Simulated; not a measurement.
# The crystal structure of KCu₄As₂

KCu₄As₂ in the trigonal space group R3̄m, with a = 4.062 Å and c = 25.656 Å. The picture shows the structure after relaxing cell and atoms with PBEsol.

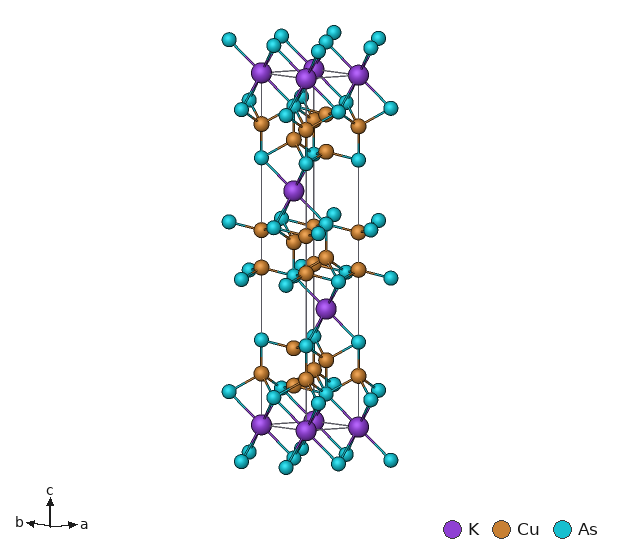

Thin lines mark the conventional cell. Atoms beyond the cell are drawn where they complete the neighbours of those inside.

Each K has six As neighbours, 3.33 Å away. Of the 12 Cu atoms in the cell, 6 have four As neighbours, one at 2.46 Å and three at 2.72 Å. The other 6 have three As neighbours, 2.41 Å away, in a flat triangle. Each As is bound to seven Cu and three K. Taken together, the bonds run through the whole crystal in three dimensions.

The conventional cell holds 3 formula units in 366.7 Å³, which makes a density of 6.02 g/cm³. The run says nothing on whether this crystal structure is the stable one.

Run time: 5.5 min on 1 thread of Arm Neoverse V1, shared host (cell relaxation, PBEsol, KCu4As2, 7 atoms, k-mesh 11×11×11, cutoff 420 eV).
